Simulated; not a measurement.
# P: symmetry broken, then relaxed, part 2 of 3

This session takes P and sets out to break the symmetry and see whether a relaxation comes back.

DFT PBEsol, scalar-relativistic, plane waves, PAW.

**4. The disturbed cell, one point**

Contents of input.yaml:

```yaml
crystal:
  lattice:
    - [0.0381605362, -0.1398295639, -14.8710258054]
    - [9.3039328344, -9.2759903485, -7.5461553973]
    - [-9.130692989, -9.1409110393, -7.4987125686]
  atoms:
    - { symbol: P, position: [0.7506225333, 0.4999121486, -0.0006682148], spin: 3.2 }
    - { symbol: P, position: [0.2501443253, 0.5000217428, 0.0004185738], spin: 3.2 }
    - { symbol: P, position: [0.7475233344, 0.0009075261, 0.5011509191], spin: 3.2 }
    - { symbol: P, position: [0.2504521914, -0.0001142427, 0.5000793932], spin: 3.2 }
    - { symbol: P, position: [0.4998935278, 0.5000129637, 0.4983731368], spin: 3.2 }
    - { symbol: P, position: [0.0001095777, 0.4997773215, 0.4993481356], spin: 3.2 }
    - { symbol: P, position: [0.5000942948, 0.0002436993, -0.0007298903], spin: 3.2 }
    - { symbol: P, position: [0.0003812266, 0.0002972479, 0.0004536125], spin: 3.2 }
    - { symbol: P, position: [0.438616394, 0.2495254551, 0.2497720847], spin: 3.2 }
    - { symbol: P, position: [0.9363393384, 0.2494232129, 0.2508921738], spin: 3.2 }
    - { symbol: P, position: [0.438963226, 0.74955009, 0.7500104816], spin: 3.2 }
    - { symbol: P, position: [0.936431745, 0.7511061218, 0.7506940397], spin: 3.2 }
    - { symbol: P, position: [0.3114393945, 0.7501379439, 0.2505186219], spin: 3.2 }
    - { symbol: P, position: [0.8128605608, 0.7499783514, 0.2506177655], spin: 3.2 }
    - { symbol: P, position: [0.3127563381, 0.2490429702, 0.7495774832], spin: 3.2 }
    - { symbol: P, position: [0.813371992, 0.2501774477, 0.7494916837], spin: 3.2 }
basis:
  ecutwfc: 420
kpoints:
  mp_grid: { grid: [2, 2, 2] }
hamiltonian:
  xc: pbesol
scf:
  occupations: { method: gaussian, width: 0.05 }
output:
  forces: true
  stress: true
  eigenvalues: true
  populations: true
  write_density: true
  write_potential: true
  elf: true
  volumetric_format: npy
magnetization:
  spin_polarized: true
```

Run with:

```sh
> dft run input.yaml --threads 2 --pin off --max-ram 5120MiB --backend cpu --events-out ev --progress --plain --runs-dir out
```

What it wrote:

```text
Warning: RAYON_NUM_THREADS=2 ignored (pool sized by the plan → 2); use --threads N
Engine: dft, x86_64-unknown-linux-gnu
Pseudopotentials: kind: paw
Pseudopotential: P, paw, valence charge 5, recommended cutoff 420 eV (normal), P.paw
Functional definition: PBEsol
  exchange = pbesol_x
  correlation = pbesol_c
Crystal: 16 atoms, lattice volume = 2504.879 Å³
Basis set: ecut = 420 eV, 48943 PW (Γ), exchange–correlation on 200×216×200 points (8 copies of the dense FFT grid, shifted against one another)
Bands: 82, of which v1, the nominal top of the filled ones, is band 40 counted from 1 (39 counted from 0)
Symmetry: 1 space group operations
Space group: P1 (ITA 1), of the structure as read, at distance tolerance 1.4e-4 Å
Magnetic group: BNS 1.1 (UNI 1), of the structure as read, at distance tolerance 1.4e-4 Å
k-points: 8
Non-local potential: P, projectors of the file, l = 0: 2, l = 1: 2, l = 2: 2
PAW form: soft (Blöchl's): semilocal exchange-correlation on the pseudo side does not see the compensation charge
PAW frozen core: P, regenerated for the run's functional, and the local potential with it (the file was generated under x = pbe(κ = 0.804, μ = 0.2195149727645171), c = pbe(β = 0.06672455060314922))
PAW one-centre angular grid: P, 110 points (default); XC on 64 Gauss nodes
Initial density: superposition of atomic densities (chi_scale 0.1, normalization cell)
Starting moments: Σ|m| = 51.2 μB on 16 of 16 sites
Initial wavefunctions: pseudopotential atomic-orbital guess
Functional: x = pbesol(κ = 0.804, μ = 0.12345679012345678), c = pbesol(β = 0.046)
iter 1 solved again at ethr=4.82e-4 eV; its pass at ethr=3.10e-3 eV (dr2=3.86e-1 eV) is discarded
SCF iter   1: F=—  HF=-11777.391650 eV  |F-HF|=—  |Δ(HF+E_count)|=         —  Δρ=6.32e-3 (↑3.84e-3 ↓6.32e-3)  dr2=3.99e-1  dr2_m=5.90e-1  M=48.000 μB ∫|m|=48.001 μB  β_m=0.30  ethr=4.82e-4  ⟨swp⟩=2.3  Hψ=7639  notcnv=0
preconditioner: auto → Resta (q_TF=auto, 1.537 Å⁻¹)  ε∞=1.8  [insulator: Δε(μ)=2.349 eV  Ē_g=7.303 eV  σ=0.050 eV  W_gap=1.00  n_scr=164 (ndim 8)  ℏωp=6.6 eV  f_vac=0.432  D(μ)=0.00/eV (n_scr^D=0)  ε∞_Penn≈1.8]
spin=Collinear: Resta preconditioning applied to the charge; magnetization (m = ρ↑ − ρ↓) channel mixes plain (no charge-response kernel on spin).
SCF iter   2: F=—  HF=-11777.726357 eV  |F-HF|=—  |Δ(HF+E_count)|=   3.35e-1  Δρ=4.48e-3 (↑3.21e-3 ↓4.48e-3)  dr2=1.26e-1  dr2_m=3.38e-1  M=48.000 μB ∫|m|=48.001 μB  β_m=0.30  ethr=4.82e-4  ⟨swp⟩=3.0  Hψ=2519  notcnv=0
spin-set hold released at iteration 2 (site moments show no strong build): the magnetisation degrees of freedom join the quasi-Newton model from the next iteration; the mixer history was kept
SCF iter   3: F=—  HF=-11777.933797 eV  |F-HF|=—  |Δ(HF+E_count)|=   2.07e-1  Δρ=3.06e-3 (↑3.06e-3 ↓2.96e-3)  dr2=4.20e-3  dr2_m=2.08e-1  M=48.000 μB ∫|m|=48.001 μB  β_m=0.11  ethr=1.58e-4  ⟨swp⟩=2.6  Hψ=2523  notcnv=0
SCF iter   4: F=—  HF=-11778.092817 eV  |F-HF|=—  |Δ(HF+E_count)|=   1.59e-1  Δρ=2.17e-3 (↑2.17e-3 ↓1.93e-3)  dr2=6.33e-3  dr2_m=9.53e-2  M=48.000 μB ∫|m|=48.001 μB  β_m=0.62  ethr=5.25e-6  ⟨swp⟩=2.9  Hψ=2648  notcnv=0
SCF iter   5: F=—  HF=-11778.236895 eV  |F-HF|=—  |Δ(HF+E_count)|=   1.44e-1  Δρ=2.59e-4 (↑2.59e-4 ↓5.73e-5)  dr2=2.94e-3  dr2_m=3.67e-4  M=48.000 μB ∫|m|=48.001 μB  β_m=0.81  ethr=5.25e-6  ⟨swp⟩=2.6  Hψ=3133  notcnv=0  defer=2
SCF iter   6: F=—  HF=-11778.239479 eV  |F-HF|=—  |Δ(HF+E_count)|=   2.58e-3  Δρ=1.52e-5 (↑1.52e-5 ↓8.23e-6)  dr2=2.84e-5  dr2_m=9.54e-7  M=48.000 μB ∫|m|=48.001 μB  β_m=0.90  ethr=3.68e-6  ⟨swp⟩=2.0  Hψ=2472  notcnv=0  defer=2
SCF iter   7: F=—  HF=-11778.239487 eV  |F-HF|=—  |Δ(HF+E_count)|=   8.18e-6  Δρ=6.06e-6 (↑6.06e-6 ↓2.08e-6)  dr2=2.49e-6  dr2_m=1.41e-7  M=48.000 μB ∫|m|=48.001 μB  β_m=0.95  ethr=3.55e-8  ⟨swp⟩=2.0  Hψ=2456  notcnv=0  defer=2
iter 8 met the thresholds in force, and the SCF goes on: an eigenvalue changes by 1.84 meV, over its tolerance of 0.50 meV (output.eigenvalues, Limitations)
SCF iter   8: F=-11778.239501 eV  HF=-11778.239501 eV  |F-HF|=2.52e-7  |Δ(HF+E_count)|=   1.40e-5  Δρ=7.05e-7 (↑7.05e-7 ↓3.59e-7)  dr2=3.88e-8  dr2_m=1.74e-9  M=48.000 μB ∫|m|=48.001 μB  β_m=0.90  ethr=1.25e-10  ⟨swp⟩=27.2  Hψ=10370  notcnv=0
iter 9 met the thresholds in force, and the SCF goes on: an eigenvalue changes by 0.51 meV, over its tolerance of 0.50 meV (output.eigenvalues, Limitations)
SCF iter   9: F=-11778.239501 eV  HF=-11778.239501 eV  |F-HF|=2.08e-8  |Δ(HF+E_count)|=   2.53e-7  Δρ=2.05e-7 (↑2.05e-7 ↓1.10e-7)  dr2=3.43e-9  dr2_m=1.60e-10  M=48.000 μB ∫|m|=48.001 μB  β_m=1.00  ethr=4.85e-11  ⟨swp⟩=14.1  Hψ=6318  notcnv=0
Mixer restart at iter 9: flushing history
SCF iter  10: F=-11778.239501 eV  HF=-11778.239501 eV  |F-HF|=1.69e-9  |Δ(HF+E_count)|=   2.36e-8  Δρ=1.34e-7 (↑1.34e-7 ↓8.41e-8)  dr2=2.34e-9  dr2_m=2.22e-11  M=48.000 μB ∫|m|=48.001 μB  ethr=4.29e-12  ⟨swp⟩=4.6  Hψ=5348  notcnv=0
SCF 1 converged in 10 iterations: F = -11778.239501 eV  dr2 = 2.34e-9
```

Run time: 3.3 min. Hardware: 2 threads of Intel Xeon Platinum 8488C (Sapphire Rapids), shared host.

Time ran out before the run ended; nothing from it is used below.

**5. Zero of energy**

The reference gives a free energy of -2944.5599 eV, pressure 0.00 GPa, largest force 0.002 eV/Å and gap on the mesh 2.16 eV. It was computed beforehand with the settings of the runs below.

**6. The disturbance**

Atom 3 moved 0.06 Å. Displacements in the unstrained cell, with the mean shift removed:

```csv
atom,ux (Å),uy (Å),uz (Å)
P1,-0.002,0.000,-0.015
P2,-0.002,0.000,-0.015
P3,0.007,-0.001,0.044
P4,-0.002,0.000,-0.015
```

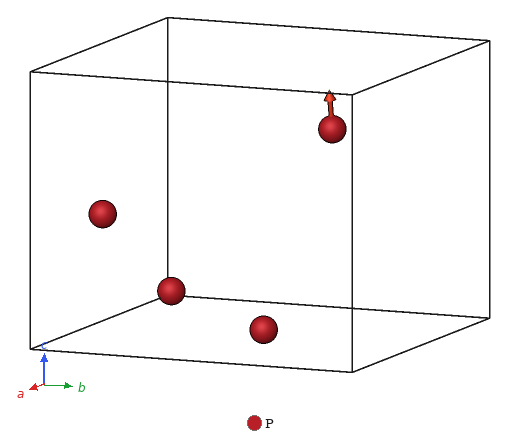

The displacements as arrows, enlarged. Each atom of the cell is drawn once.

**7. Single point of the disturbed structure**

Contents of input.yaml:

```yaml
crystal:
  lattice:
    - [9.2, 0.0, 0.0]
    - [0.0, 9.2, 0.0]
    - [0.0, 0.0, 7.4]
  atoms:
    - { symbol: P, position: [0.4997406638, 0.5000237972, -0.0020010022], spin: 3.2 }
    - { symbol: P, position: [-0.0002593362, 2.37972e-05, -0.0020010022], spin: 3.2 }
    - { symbol: P, position: [0.0007780086, 0.4999286085, 0.6310030067], spin: 3.2 }
    - { symbol: P, position: [0.4997406638, 2.37972e-05, 0.3729989978], spin: 3.2 }
basis:
  ecutwfc: 420
kpoints:
  mp_grid: { grid: [4, 4, 4] }
hamiltonian:
  xc: pbesol
scf:
  occupations: { method: gaussian, width: 0.05 }
output:
  forces: true
  stress: true
  eigenvalues: true
  populations: true
magnetization:
  spin_polarized: true
```

Run with:

```sh
> dft run input.yaml --threads 2 --pin off --max-ram 5120MiB --backend cpu --events-out ev --progress --plain --runs-dir out
```

What it wrote:

```text
Warning: RAYON_NUM_THREADS=2 ignored (pool sized by the plan → 2); use --threads N
[... 6 set-up lines as earlier in the session ...]
Crystal: 4 atoms, lattice volume = 626.336 Å³
Basis set: ecut = 420 eV, 12277 PW (Γ), exchange–correlation on 128×128×100 points (8 copies of the dense FFT grid, shifted against one another)
Bands: 21, of which v1, the nominal top of the filled ones, is band 10 counted from 1 (9 counted from 0)
[... 1 set-up line as earlier in the session ...]
Space group: P1 (ITA 1), of the structure as read, at distance tolerance 8.6e-5 Å
Magnetic group: BNS 1.1 (UNI 1), of the structure as read, at distance tolerance 8.6e-5 Å
k-points: 36 of 64 (time reversal used)
[... 5 set-up lines as earlier in the session ...]
Starting moments: Σ|m| = 12.8 μB on 4 of 4 sites
[... 2 set-up lines as earlier in the session ...]
iter 1 solved again at ethr=4.91e-4 eV; its pass at ethr=3.10e-3 eV (dr2=9.81e-2 eV) is discarded
SCF iter   1: F=—  HF=-2944.347720 eV  |F-HF|=—  |Δ(HF+E_count)|=         —  Δρ=6.32e-3 (↑3.83e-3 ↓6.32e-3)  dr2=1.00e-1  dr2_m=1.47e-1  M=12.000 μB ∫|m|=12.000 μB  β_m=0.30  ethr=4.91e-4  ⟨swp⟩=1.1  Hψ=9546  notcnv=0
preconditioner: auto → Resta (q_TF=auto, 1.537 Å⁻¹)  ε∞=1.8  [insulator: Δε(μ)=2.347 eV  Ē_g=7.447 eV  σ=0.050 eV  W_gap=1.00  n_scr=38 (ndim 8)  ℏωp=6.6 eV  f_vac=0.433  D(μ)=0.00/eV (n_scr^D=0)  ε∞_Penn≈1.8]
spin=Collinear: Resta preconditioning applied to the charge; magnetization (m = ρ↑ − ρ↓) channel mixes plain (no charge-response kernel on spin).
SCF iter   2: F=—  HF=-2944.431412 eV  |F-HF|=—  |Δ(HF+E_count)|=   8.37e-2  Δρ=4.48e-3 (↑3.22e-3 ↓4.48e-3)  dr2=3.10e-2  dr2_m=8.47e-2  M=12.000 μB ∫|m|=12.000 μB  β_m=0.30  ethr=4.91e-4  ⟨swp⟩=2.2  Hψ=2704  notcnv=0
spin-set hold released at iteration 2 (site moments show no strong build): the magnetisation degrees of freedom join the quasi-Newton model from the next iteration; the mixer history was kept
SCF iter   3: F=—  HF=-2944.483391 eV  |F-HF|=—  |Δ(HF+E_count)|=   5.20e-2  Δρ=3.05e-3 (↑3.05e-3 ↓2.97e-3)  dr2=1.05e-3  dr2_m=5.19e-2  M=12.000 μB ∫|m|=12.000 μB  β_m=0.11  ethr=1.55e-4  ⟨swp⟩=2.0  Hψ=2878  notcnv=0
SCF iter   4: F=—  HF=-2944.523122 eV  |F-HF|=—  |Δ(HF+E_count)|=   3.97e-2  Δρ=2.17e-3 (↑2.17e-3 ↓1.93e-3)  dr2=1.57e-3  dr2_m=2.38e-2  M=12.000 μB ∫|m|=12.000 μB  β_m=0.56  ethr=5.26e-6  ⟨swp⟩=2.6  Hψ=2992  notcnv=0
SCF iter   5: F=—  HF=-2944.559013 eV  |F-HF|=—  |Δ(HF+E_count)|=   3.59e-2  Δρ=2.94e-4 (↑2.94e-4 ↓6.22e-5)  dr2=8.86e-4  dr2_m=1.17e-4  M=12.000 μB ∫|m|=12.000 μB  β_m=0.78  ethr=5.26e-6  ⟨swp⟩=2.5  Hψ=3420  notcnv=0
SCF iter   6: F=—  HF=-2944.559744 eV  |F-HF|=—  |Δ(HF+E_count)|=   7.31e-4  Δρ=1.82e-5 (↑1.82e-5 ↓9.34e-6)  dr2=1.01e-5  dr2_m=3.55e-7  M=12.000 μB ∫|m|=12.000 μB  β_m=0.89  ethr=4.43e-6  ⟨swp⟩=2.0  Hψ=2910  notcnv=0  defer=1
SCF iter   7: F=—  HF=-2944.559779 eV  |F-HF|=—  |Δ(HF+E_count)|=   3.51e-5  Δρ=6.63e-6 (↑6.63e-6 ↓2.28e-6)  dr2=7.29e-7  dr2_m=4.08e-8  M=12.000 μB ∫|m|=12.000 μB  β_m=0.94  ethr=5.03e-8  ⟨swp⟩=2.0  Hψ=2876  notcnv=0  defer=1
iter 8 met the thresholds in force, and the SCF goes on: an eigenvalue changes by 1.39 meV, over its tolerance of 0.50 meV (output.eigenvalues, Limitations)
SCF iter   8: F=-2944.559783 eV  HF=-2944.559783 eV  |F-HF|=4.19e-8  |Δ(HF+E_count)|=   4.01e-6  Δρ=7.82e-7 (↑7.82e-7 ↓1.47e-7)  dr2=6.30e-9  dr2_m=8.24e-10  M=12.000 μB ∫|m|=12.000 μB  β_m=0.97  ethr=5.00e-10  ⟨swp⟩=7.7  Hψ=8023  notcnv=0
SCF iter   9: F=-2944.559783 eV  HF=-2944.559783 eV  |F-HF|=6.91e-10  |Δ(HF+E_count)|=   4.47e-8  Δρ=9.11e-8 (↑9.11e-8 ↓4.83e-8)  dr2=1.98e-10  dr2_m=6.51e-12  M=12.000 μB ∫|m|=12.000 μB  ethr=3.15e-11  ⟨swp⟩=1.4  Hψ=4076  notcnv=0
SCF 1 converged in 9 iterations: F = -2944.559783 eV  dr2 = 1.98e-10
SCF converged after 9 iterations
an eigenvalue changed by more than its tolerance at an iteration that met the thresholds in force, so the SCF went on 1 time: the last check found none over its tolerance
Magnetization: 12.0000 μB (16.0000 up, 4.0000 down)
Absolute magnetization: 12.0002 μB (∫|ρ↑−ρ↓|, with the PAW one-centre terms)
Spin contamination: 0.0016 ħ² per cell (⟨S²⟩ above its minimum at these occupations)
Per-site moments (μB) at R_I (Å): [(2.90251724301501, 2.2001258751372474), (2.9033359883448586, 2.2032073942673986), (2.9025225204051823, 2.2001258751372474), (2.9064418663658897, 2.2160360382124313)]
Free energy (F): -2944.559783 eV
Harris-Foulkes:  -2944.559783 eV  (|F-HF|=6.91e-10)
Internal energy: -2944.559783 eV  (E = F + TS)
E sigma→0 (E₀):  -2944.559783 eV
Fermi energy:    -3.544703 eV
--- Per-component energies (eV) ---
  E_band       = -151.901679
  E_kinetic    = 263.106831
  E_local      = -738.038782  (includes V_loc(G=0)·N_el)
  E_nonlocal   = 138.128430
  E_hartree    = 219.362873
  E_xc         = -229.505005
  E_vxc        = -223.463315  (∫ρ·V_xc dr)
  E_paw        = -2216.083365  (= ΣΔE_a)
  E_vpaw       = -30.360726  (= ΣTr[D̂ρ^β])
  E_aug_tail   = 0.000013  (compensation charges beyond the density's cutoff)
  E_ewald      = -381.715163
  E_core_change = 0.184384  (= ΣΔE_core)
  E_smearing   = -0.000000  (= −TS)
  E_closure    = 0.000000  (closes the sum)
  Σ components = -2944.559783   (vs F -2944.559783, Δ=0.00e0)
--- Forces (eV/Å), atoms counted from 1 ---
  atom   1  P      0.00006028     0.00000106     0.00010218
  atom   2  P     -0.00000888    -0.00000542     0.00010133
  atom   3  P     -0.00005397     0.00000468    -0.00239381
  atom   4  P      0.00000163     0.00000025     0.00219071
  max |Σ_I F_I| component: 9.47e-7 eV/Å
--- Stress (GPa, compression-positive) ---
        0.001063       0.000000       0.000038
        0.000000       0.001062      -0.000003
        0.000038      -0.000003      -0.000483
  P = ⅓ Tr σ = 0.0005 GPa (0.005 kbar)
--- Band table (eV; the first three rows and the last of 72) ---
  k-point 0 ↑: bands = ["-13.2557", "-13.2346", "-13.2337", "-13.2178", "-4.8881", "-4.8881", "-4.8032", "-4.8032", "-4.8011", "-4.7295", "-4.7230", "-4.6604", "-4.6284", "-4.6284", "-4.6240", "-4.6240", "0.1038", "1.6033", "1.6239", "2.1303", "2.2059"]
  k-point 1 ↑: bands = ["-13.2537", "-13.2352", "-13.2335", "-13.2187", "-4.8696", "-4.8696", "-4.8002", "-4.8002", "-4.7924", "-4.7385", "-4.7319", "-4.6905", "-4.6457", "-4.6457", "-4.6281", "-4.6281", "0.3506", "1.7565", "1.8805", "1.9105", "2.3543"]
  k-point 2 ↑: bands = ["-13.2514", "-13.2362", "-13.2334", "-13.2196", "-4.8439", "-4.8439", "-4.8031", "-4.8031", "-4.7693", "-4.7502", "-4.7407", "-4.7319", "-4.6594", "-4.6594", "-4.6371", "-4.6371", "0.9882", "1.0192", "2.3221", "2.3452", "2.3453"]
  k-point 35 ↓: bands = ["-10.5289", "-10.5289", "-10.5286", "-10.5285", "-2.4534", "-2.4518", "-2.4396", "-2.4396", "-2.1771", "-2.1771", "-2.1524", "-2.1518", "-2.0525", "-2.0509", "-2.0400", "-2.0400", "2.4093", "2.4097", "2.5002", "2.5002", "2.9784"]
--- Löwdin populations: 4 sites ---
  site symbol       q [e]    m [muB]
     0      P      4.9980     2.9983
     1      P      4.9980     2.9983
     2      P      4.9980     2.9983
     3      P      4.9980     2.9983
  spilling = 0.000409 (of n_electrons = 20.000000)
```

Wall time 54 s (2 threads of Intel Xeon Platinum 8488C (Sapphire Rapids), shared host); peak memory 1.2 GiB.

Site by site:

```csv
atom,moment in the atom's sphere (μB),Löwdin electrons
P1,2.90,5.00
P2,2.90,5.00
P3,2.90,5.00
P4,2.91,5.00
```

(Continued in part 3 of 3.)
